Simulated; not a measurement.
## V_N in GaN (F-43m): charge-transition levels and formation energies

Charge states of V_N in GaN (F-43m), set against the band edges. Model: a cell of 54 host atoms with 1 N taken out.

Calculated with an electronic-structure code; place-levels on r2SCAN runs: charge-transition levels and formation energies with image-charge correction and potential alignment at the atomic sites; PAW set soft_1.

### Step 1. Set-up

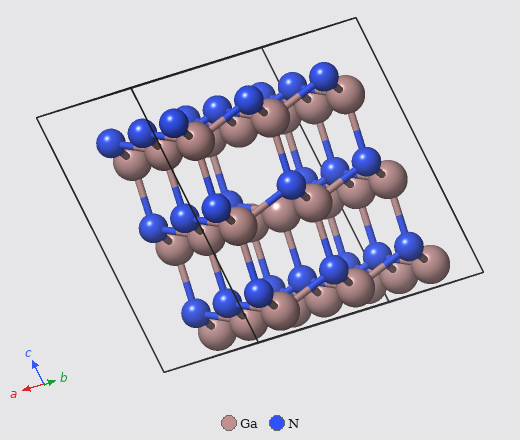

The cell as given, slightly off an axis (gallium pink, nitrogen blue).

The cell holds 53 atoms: 27 Ga and 26 N. Its edges and angles: a = 9.399 Å, b = 9.399 Å, c = 9.399 Å, α = 60.0°, β = 60.0°, γ = 60.0°. It derives from GaN (space group F-43m). Nearest the centre at fractional (0.417, 0.417, 0.417): Ga28 at 1.92 Å, Ga32 at 1.92 Å, Ga44 at 1.92 Å, Ga27 at 1.92 Å, N33 at 3.13 Å, N45 at 3.13 Å, N24 at 3.13 Å, N16 at 3.13 Å.

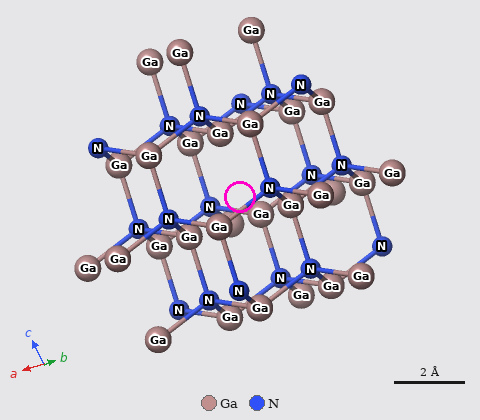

The atoms within 5 Å of the centre. A ring marks the centre wherever it is empty.

Coordinates:

```xyz
53
Lattice="0.0000 6.6461 6.6461 6.6461 0.0000 6.6461 6.6461 6.6461 0.0000" Properties=species:S:1:pos:R:3 pbc="T T T"
Ga    0.0000    0.0000    0.0000
N     1.1077    1.1077    1.1077
Ga    2.2154    2.2154    0.0000
N     3.3230    3.3230    1.1077
Ga    4.4307    4.4307    0.0000
N     5.5384    5.5384    1.1077
Ga    2.2154    0.0000    2.2154
N     3.3230    1.1077    3.3230
Ga    4.4307    2.2154    2.2154
N     5.5384    3.3230    3.3230
Ga    6.6461    4.4307    2.2154
N     7.7538    5.5384    3.3230
Ga    4.4307    0.0000    4.4307
N     5.5384    1.1077    5.5384
Ga    6.6461    2.2154    4.4307
N     7.7538    3.3230    5.5384
Ga    8.8614    4.4307    4.4307
N     9.9691    5.5384    5.5384
Ga    0.0000    2.2154    2.2154
N     1.1077    3.3230    3.3230
Ga    2.2154    4.4307    2.2154
N     3.3230    5.5384    3.3230
Ga    4.4307    6.6461    2.2154
N     5.5384    7.7538    3.3230
Ga    2.2154    2.2154    4.4307
N     3.3230    3.3230    5.5384
Ga    4.4307    4.4307    4.4307
Ga    6.6461    6.6461    4.4307
N     7.7538    7.7538    5.5384
Ga    4.4307    2.2154    6.6461
N     5.5384    3.3230    7.7538
Ga    6.6461    4.4307    6.6461
N     7.7538    5.5384    7.7538
Ga    8.8614    6.6461    6.6461
N     9.9691    7.7538    7.7538
Ga    0.0000    4.4307    4.4307
N     1.1077    5.5384    5.5384
Ga    2.2154    6.6461    4.4307
N     3.3230    7.7538    5.5384
Ga    4.4307    8.8614    4.4307
N     5.5384    9.9691    5.5384
Ga    2.2154    4.4307    6.6461
N     3.3230    5.5384    7.7538
Ga    4.4307    6.6461    6.6461
N     5.5384    7.7538    7.7538
Ga    6.6461    8.8614    6.6461
N     7.7538    9.9691    7.7538
Ga    4.4307    4.4307    8.8614
N     5.5384    5.5384    9.9691
Ga    6.6461    6.6461    8.8614
N     7.7538    7.7538    9.9691
Ga    8.8614    8.8614    8.8614
N     9.9691    9.9691    9.9691
```

The host's dielectric constants go in as inputs: 6.00 for the electrons alone, 10.56 with the ions, computed on the host (DFPT, PBEsol, on the r2SCAN cell), and a cell off the functional's own equilibrium shifts the ionic part.

The relaxed host is scaled by −1.5 % along all axes; the dielectric constants are those of the unstrained host.

The cell's shortest repeat is 9.4 Å.

### Step 2. The runs of each charge state

Levels follow from differences of total energies between charge states, each relaxed by itself.

Random displacements of about 0.05 Å break the site symmetry at the start, so that the relaxation can reach a distorted minimum if there is one. Forces are taken on a 2×2×2 shifted mesh. The cell holds 1 electron more than the neutral one, with a uniform background that keeps it neutral on the whole.

The sampling was tested on the host first: at the k-points planned (1x1x1 shifted 0.25 0.25 0.25) its energy lies 0.068 eV an atom from the dense-mesh value, so the final energies take a denser sampling.

One state's input; the others differ in charge, spin, start and seed, and in occupations where the table says so.

qm1.relax/input.yaml reads:

```yaml
crystal:
  lattice:
    - [0.0, 2.21536049, 2.21536049]
    - [2.21536049, 0.0, 2.21536049]
    - [2.21536049, 2.21536049, 0.0]
  atoms:
    - { symbol: Ga, position: [0.0, 0.0, 0.0] }
    - { symbol: "N", position: [0.25, 0.25, 0.25] }
  supercell: [3, 3, 3]
  defects: [{ vacancy: 27 }]
total_charge: -1
basis:
  ecutwfc: 500
  xc_grid: 2
hamiltonian:
  xc: r2scan
  pseudopotentials: { kind: paw, paw: { folder: soft_1 } }
kpoints:
  mp_grid: { grid: [2, 2, 2], shift: [0.5, 0.5, 0.5] }
scf:
  occupations: { method: fixed }
  max_iter: 80
output:
  forces: true
  charged_corrections: { epsilon: 6.0, static_epsilon: 10.56 }
relax:
  f_tol: 0.02
  max_steps: 80
  random_displacement: { amplitude: 0.05, seed: 5493 }
checkpoint:
  write: "../qm1.relax.run"
  compress: false
  write_wavefunctions: true
  write_every: 100000
```

Command:

```console
$ dft run input.yaml --threads 8 --pin off --max-ram 15073MiB --backend cpu --events-out ev --progress --plain --runs-dir out
```

The run of this state that the levels use, under r2SCAN:

qm1.point/input.yaml reads:

```yaml
crystal:
  checkpoint: "../qm1.relax.run"
  host: checkpoint
total_charge: -1
basis:
  ecutwfc: 500
  xc_grid: 2
hamiltonian:
  xc: r2scan
  pseudopotentials: { kind: paw, paw: { folder: soft_1 } }
kpoints:
  mp_grid: { grid: [2, 2, 2], shift: [0.5, 0.5, 0.5] }
scf:
  occupations: { method: fixed }
  max_iter: 80
output:
  forces: true
  eigenvalues: true
  charged_corrections:
    epsilon: 6.0
    static_epsilon: 10.56
    defect_position: [0.416667, 0.416667, 0.416667]
  eigenstates: { localisation: true }
  populations: true
  band_densities: [{ bands: [v1, v1] }, { bands: [c1, c1] }]
  write_density: true
  write_potential: true
  volumetric_format: npy
checkpoint:
  read: "../qm1.relax.run"
  write: "../qm1.point.run"
  compress: false
  write_wavefunctions: false
  write_every: 100000
```

Relaxations under r2SCAN at a 2×2×2 shifted mesh; times on 8 threads of Arm Neoverse V1, shared host:

```csv
charge,moment (μB),occupations,outcome,steps,largest displacement against the far atoms (Å),time
−1,0,fixed,converged,11,0.29,5.5 min
0,1,fixed,converged,9,0.15,12 min
+1,0,fixed,converged,5,0.02,2.8 min
+2,1,fixed,converged,6,0.15,8.5 min
+3,0,fixed,converged,7,0.32,3.9 min
−1,2,fixed,converged,8,0.19,11 min
+3,2,fixed,converged,7,0.14,8.9 min
```

Single points under r2SCAN at a 2×2×2 shifted mesh; times on 8 threads of Arm Neoverse V1, shared host:

```csv
charge,moment (μB),occupations,outcome,time
−1,0,fixed,converged,31 s
0,1,fixed,converged,67 s
+1,0,fixed,converged,31 s
+2,1,fixed,converged,68 s
+3,0,fixed,converged,29 s
−1,2,fixed,converged,67 s
+3,2,fixed,converged,66 s
```

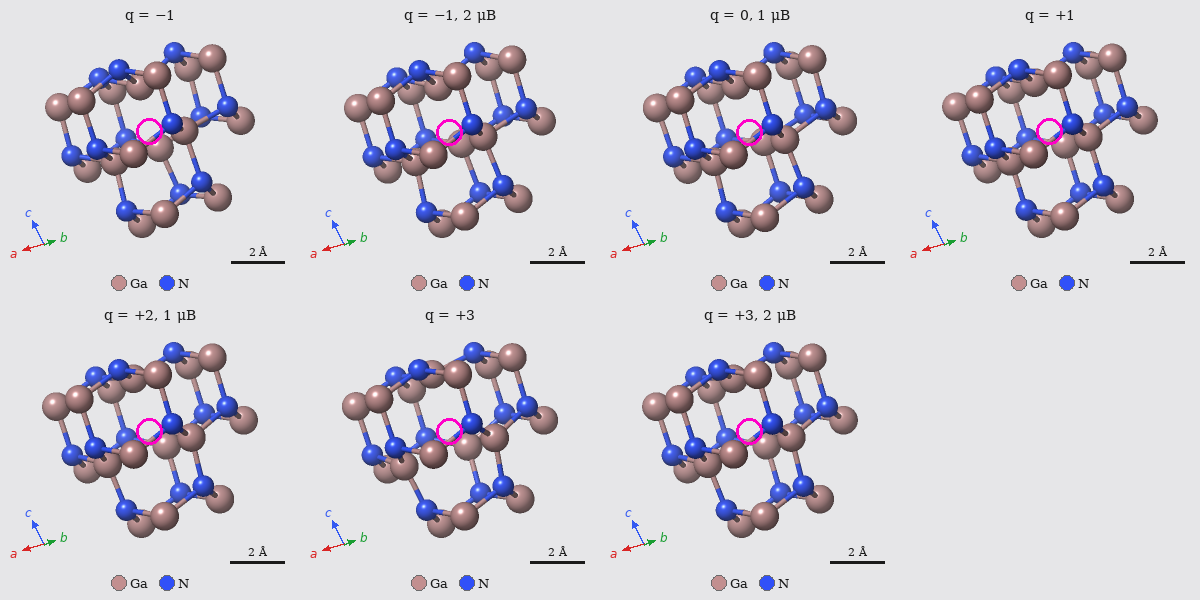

The structures near the centre after relaxation with r2SCAN, by charge. A ring marks the centre wherever it is empty.

Distances (Å) from the ideal centre to the nearest atoms after relaxation with r2SCAN:

```csv
charge,moment (μB),1.,2.,3.,4.,5.,6.
−1,0,Ga 1.77,Ga 1.77,Ga 1.77,Ga 1.77,N 3.01,N 3.01
−1,2,Ga 1.76,Ga 1.76,Ga 1.77,Ga 1.77,N 3.10,N 3.10
0,1,Ga 1.83,Ga 1.83,Ga 1.83,Ga 1.84,N 3.06,N 3.06
+1,0,Ga 1.91,Ga 1.91,Ga 1.91,Ga 1.92,N 3.11,N 3.11
+2,1,Ga 2.06,Ga 2.06,Ga 2.07,Ga 2.07,N 3.12,N 3.12
+3,0,Ga 2.23,Ga 2.23,Ga 2.24,Ga 2.24,N 3.12,N 3.12
+3,2,Ga 2.06,Ga 2.06,Ga 2.06,Ga 2.06,N 3.12,N 3.12
```

### Step 3. Placing the levels, r2SCAN

A charged cell interacts with its images and the background, and its potential has another zero than the host's. place-levels removes the first by a point-charge model, screened by the static dielectric constant since the ions have relaxed around the charge, and the second by comparing potentials at atoms far from the defect.

The host is a run of the defect-free crystal in the same cutoffs, grids and k-points, so that basis and sampling errors cancel in part in the differences. The host is run in a cell of 2 atoms on a matching mesh. Its band edges are searched through the zone by a band path, so the gap is smaller than, or equal to, that on the mesh. Chemical potentials are energies per atom of N (N2 molecule), run with the same functional and cutoff.

levels.point.yaml reads:

```yaml
host:
  run: host.point.run
states: [qm1.point.run, q0_M1.point.run, qp1.point.run, qp2_M1.point.run, qp3.point.run, qm1_M2.point.run, qp3_M2.point.run]
geometry_from:
  qm1.point.run: qm1.relax.run
  q0_M1.point.run: q0_M1.relax.run
  qp1.point.run: qp1.relax.run
  qp2_M1.point.run: qp2_M1.relax.run
  qp3.point.run: qp3.relax.run
  qm1_M2.point.run: qm1_M2.relax.run
  qp3_M2.point.run: qp3_M2.relax.run
  host.point.run: host.relax.run
chemical_potentials:
  "N":
    energy: -384.814403
    dataset: "<sha256 of the dataset>"
epsilon: 6.0
static_epsilon: 10.56
vertical:
  - { from: qm1.point.run, to: qm1.point_neutral.run }
  - { from: qp1.point.run, to: qp1.point_neutral.run }
  - { from: qp2_M1.point.run, to: qp2_M1.point_neutral.run }
  - { from: qp3.point.run, to: qp3.point_neutral.run }
  - { from: qm1_M2.point.run, to: qm1_M2.point_neutral.run }
  - { from: qp3_M2.point.run, to: qp3_M2.point_neutral.run }
```

Command:

```console
$ dft place-levels levels.point.yaml -- --threads 8 --pin off --max-ram 15073MiB
```

Numbers of over 12 decimals in the logs are rounded to 6 here.

The log of the run:

```text
[... repeated set-up lines and file paths are left out, and long positions are rounded to six places ...]
(+3/+2) 0.630 eV beneath the valence edge, in the valence band
(+2/+1) 0.512 eV beneath the valence edge, in the valence band
(+1/0) 2.356 eV above the valence edge, 0.117 eV under the conduction edge
(0/-1) 2.713 eV above the valence edge, in the conduction band
formation energy of charge +3: +2.854 eV with the Fermi level at the valence edge
formation energy of charge +2: +2.224 eV with the Fermi level at the valence edge
formation energy of charge +1: +1.711 eV with the Fermi level at the valence edge
formation energy of charge 0: +4.068 eV with the Fermi level at the valence edge
formation energy of charge -1: +6.781 eV with the Fermi level at the valence edge
vertical -1 to 0: no energy, since no alignment is typed
  the change from vertical[0].from (qm1.point.run) to vertical[0].to (qm1.point_neutral.run): by its potential at epsilon 6 it stands at 0.414 0.415 0.414, with an rms radius of about 1.9 Å (1.1 1.1 1.1 Å across the planes of the cell's vectors); [...]
[...]
of vertical[0].to (qm1.point_neutral.run): stability_check_not_made
  of vertical[1].from (qp1.point.run): it parts from the run at its places by a charge that spreads by about 1.3 Å along one vector (1.3 Å or more is wide), by its potential at epsilon 6, taken for that of held ions (one typed too small widens it), where the [...]
  of vertical[1].to (qp1.point_neutral.run): stability_check_not_made
  of vertical[2].from (qp2_M1.point.run): stability_check_not_made; [...]
  of vertical[2].to (qp2_M1.point_neutral.run): stability_check_not_made
  of vertical[3].from (qp3.point.run): its displacements don't fall off away from the defect: farther atoms stand 0.011 Å off the host's places. [...]
  of vertical[3].to (qp3.point_neutral.run): its displacements don't fall off away from the defect: farther atoms stand 0.011 Å off the host's places. [...]
  of vertical[4].from (qm1_M2.point.run): stability_check_not_made
  of vertical[4].to (qm1_M2.point_neutral.run): stability_check_not_made
  of vertical[5].from (qp3_M2.point.run): its moments are held at its close (magnetization.spin_locking), by a field of 0.126 eV a Bohr magneton, and its energy and levels are of the state that this holds: a run that lets them go can end lower; [...]
  of vertical[5].to (qp3_M2.point_neutral.run): stability_check_not_made
```

The job ended after 0.84 s (8 threads of Arm Neoverse V1, shared host).

Levels between the charges placed, in eV above the valence top:

```csv
,gap (eV),(+3/+2),(+2/+1),(+1/0),(0/−1)
r2SCAN,2.47,-0.63,-0.51,2.36,2.71
```

Corrections by state:

```csv
charge,moment (μB),image terms and alignment (eV),band filling (eV),ε used,"over the lowest of its charge, as the program ranks them, band filling apart (eV)"
+3,0.0,1.323,-,10.56,0.000
+2,1.0,0.498,-,10.56,0.000
+1,0.0,0.061,-,10.56,0.000
0,1.0,0.000,-,-,0.000
−1,0.0,0.362,-,10.56,0.000
+3,2.0,1.061,-,10.56,0.327
−1,2.0,0.355,-,10.56,0.299
```

The charged structures listed were also run neutral, and place-levels reads from each pair, by the potential or the spins, how wide the charge is by which they differ; that can be the carrier of either run.

```csv
charge,rms radius (Å),spread where it is widest against the cell (Å),wide from (Å),reading
+3,2.1,1.21,1.33,narrow
+2,2.2,1.27,1.33,narrow
+1,2.3,1.35,1.33,wide
−1,1.9,1.09,1.33,narrow
```

The neutral runs of these pairs need not share the spin of the lowest neutral state, and very wide values only mean spread over the cell.

From the program's caveats on the states, each cut to its opening words:

- charge +3: it parts from the run that its charge is read beside by 3 carriers, of which the mean alone is read, by its potential at epsilon 6, taken for that of held ions [...]
- charge +3: its alignment with the host at atomic sites is doubtful: the mean over the far sites moves by -0.4597 eV from their farther parts to their nearer, more than [...]
- charge +3: its displacements don't fall off away from the defect: farther atoms stand 0.011 Å off the host's places
- charge +2 (1 μB): it parts from the run that its charge is read beside by 2 carriers, of which the mean alone is read, by its potential at epsilon 6, taken for that of held ions [...]
- charge +2 (1 μB): its alignment with the host at atomic sites is doubtful: the mean over the far sites moves by -0.3014 eV from their farther parts to their nearer, more than [...]
- charge +2 (1 μB), 0 (1 μB), +3 (2 μB), −1 (2 μB): flagged: stability check not made
- charge +1: it parts from the run at its places by a charge that spreads by about 1.3 Å along one vector (1.3 Å or more is wide), by its potential at epsilon 6, taken for [...]
- charge +1: its alignment with the host at atomic sites is doubtful: the mean over the far sites moves by -0.1686 eV from their farther parts to their nearer, more than [...]
- charge 0 (1 μB): its alignment with the host at atomic sites is doubtful: the mean over the far sites moves by -0.0626 eV from their farther parts to their nearer, more than [...]
- charge +3 (2 μB): it parts from the run at its places by a charge that spreads by about 1.8 Å along one vector (1.3 Å or more is wide), by its potential at epsilon 6, taken for [...]
- charge +3 (2 μB): its alignment with the host at atomic sites is doubtful: the mean over the far sites moves by -0.1761 eV from their farther parts to their nearer, more than [...]
- charge +3 (2 μB): its moments are held at its close (magnetization.spin_locking), by a field of 0.126 eV a Bohr magneton, and its energy and levels are of the state that this [...]
- charge +3 (2 μB): filled levels lie above empty ones at the fixed electron count

The host's formation energy from the elements is -0.631 eV per atom at this strain; it sets how far the chemical potentials can move.

Limit set by the element alone; other compounds of these elements are not counted. Chemical potentials from the elements' reference states: Ga 0.00 eV, N -1.26 eV. Formation energies (Ga-rich), with the Fermi level at the valence top and at the conduction bottom (gap 2.47 eV):

```csv
charge,at valence top (eV),at conduction bottom (eV),correction included (eV)
+3,1.59,9.01,1.32
+2,0.96,5.91,0.50
+1,0.45,2.92,0.06
0,2.81,2.81,0.00
−1,5.52,3.05,0.36
```

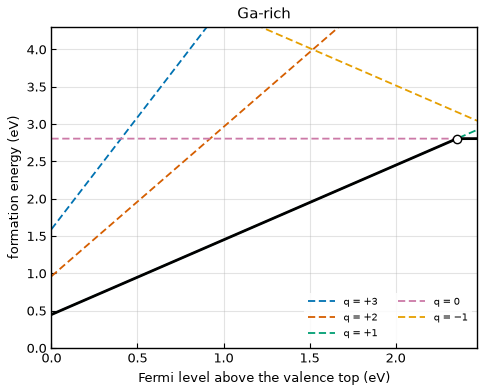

Formation energy against Fermi level; the thick line follows the lowest charge state and circles mark the transition levels.

Limit set by the element alone; other compounds of these elements are not counted. Chemical potentials from the elements' reference states: N 0.00 eV, Ga -1.26 eV. Formation energies (N-rich), with the Fermi level at the valence top and at the conduction bottom (gap 2.47 eV):

```csv
charge,at valence top (eV),at conduction bottom (eV),correction included (eV)
+3,2.85,10.27,1.32
+2,2.22,7.17,0.50
+1,1.71,4.18,0.06
0,4.07,4.07,0.00
−1,6.78,4.31,0.36
```

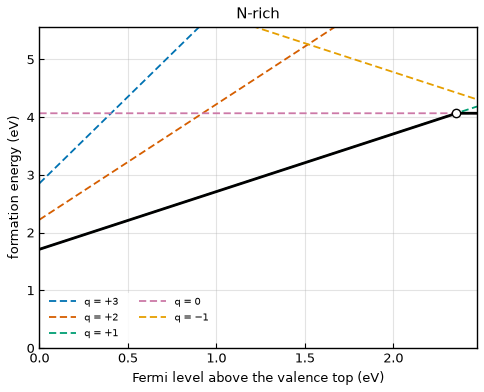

Formation energy against Fermi level; the thick line follows the lowest charge state and circles mark the transition levels.

Charge transition levels, in eV, zero at the valence-band top of the host:

```csv
,conduction bottom,valence top
V_N,2.47,0.00
```

```csv
,level,energy (eV)
V_N,(+1/0),2.36
V_N,(0/−1),2.71
```

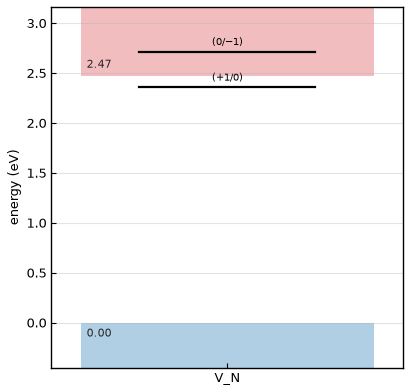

Charge transition levels. Shaded: valence and conduction bands.

### Step 4. Outcome

```
gap of the host                                                          : 2.47 eV (r2SCAN)
level (plus 3/plus 2)                                                    : 0.63 eV below the valence top
level (plus 2/plus 1)                                                    : 0.51 eV below the valence top
level (plus 1/0)                                                         : 2.36 eV above the valence top
level (0/minus 1)                                                        : 2.71 eV above the valence top, past the conduction bottom
lowest of the charges placed, just above the valence top (0.02 eV)       : +1
lowest of the charges placed, just below the conduction bottom (0.02 eV) : 0
lowest formation energy at mid-gap of the charges run, Ga-rich           : 1.69 eV
lowest formation energy at mid-gap of the charges run, N-rich            : 2.95 eV
```

What this shows: Of the charges placed (−1, 0, +1, +2 and +3), the lowest changes at 2.36 eV (+1/0) above the valence top, in a gap of 2.47 eV. (+1/0) lies 0.12 eV from a band edge, less than the doubt on such levels. States placed: +3 at 0 μB and 2 μB; +2 at 1 μB; +1 at 0 μB; 0 at 1 μB; −1 at 0 μB and 2 μB. Other spin states or structures, where not listed, weren't placed. The program doubts the alignment of potentials for at least one state, a sign that the cell is small. Keep in mind: r2SCAN makes the gap too small and tends to spread out bound carriers; where a gas molecule sets a chemical potential or the host's formation energy, its binding is uncorrected.

[Logs are printed without paths, hosts, clocks, repeated set-up lines and the standing remarks that a program may print on its own settings, such as how far it seeks lower states.]

[Hosts, paths, dates, database ids (printed as entryN), source tags and the programs' standing remarks are cut or masked in the printed files.]

[Where a table of states has a column of steps, it counts the stored structures, which are thinned; the runs took as many ionic steps or more.]

[A defect's name tells the site on which it was built; relaxed atoms can leave that site.]

[For some hosts the program warned that the k-mesh of the response run may be too coarse for force constants and the static dielectric constant; such warnings are not shown here.]
